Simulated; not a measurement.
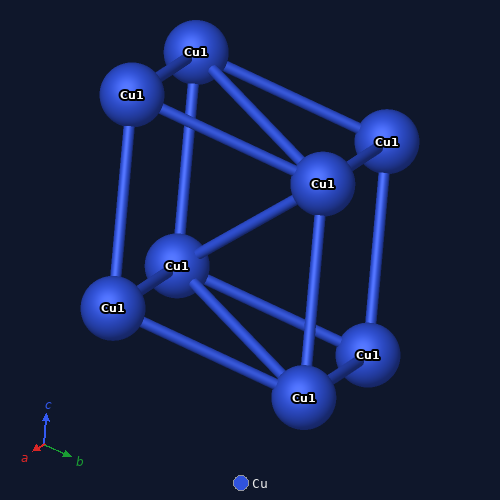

The system is Cu (I4/mmm, No. 139; 1 atom in the cell); the picture shows the reference structure. The cell is strained homogeneously, by one strain along x and y and another along z, with fractional coordinates fixed (x along [1 0 0], z along [0 0 1] of the conventional cell). Coordinates scanned: (1) strain along x and y; (2) strain along z. The grid has 5 × 5 points. Energies are in meV/atom, from the lowest grid point. The reference cell is the one listed in the database, not relaxed at this level. Method: DFT PBEsol, scalar-relativistic, plane waves, PAW. Settings: cutoff 420 eV, k-mesh 24×24×24, gaussian smearing 0.15 eV, no spin polarisation.

Its coordinates:

```
CELL_PARAMETERS angstrom
-1.44279 1.44279 1.37608
1.44279 -1.44279 1.37608
1.44279 1.44279 -1.37608
ATOMIC_POSITIONS crystal
Cu 0.00000 0.00000 0.00000
```

Range: strain along x and y from −3.0 to 3.0 %; strain along z from −3.0 to 3.0 %.

Predict the map.

Answer. The lowest grid point is at strain along x and y = 0.0 %, strain along z = −1.5 %. The highest grid point, strain along x and y = 3.0 %, strain along z = 3.0 %, lies 50.3 meV/atom above the lowest.

```tsv
strain along z ↓, strain along x and y →	−3.0	−1.5	0.0	1.5	3.0
3.0	2.8	0.3	8.3	25.4	50.3
1.5	8.2	0.1	3.1	15.7	36.5
0.0	16.5	2.5	0.2	8.0	24.7
−1.5	28.0	7.9	0.0	2.9	15.2
−3.0	43.2	16.6	2.9	0.6	8.3
```

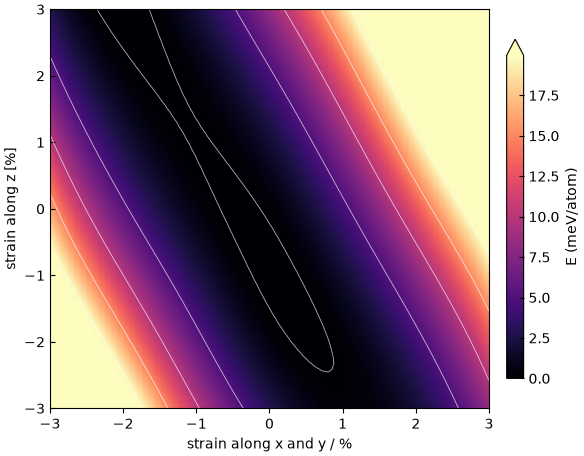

In the figure: a smooth colour map with a few white contour lines, one colour for all values above the top of the scale. Between grid points the surface is interpolated.
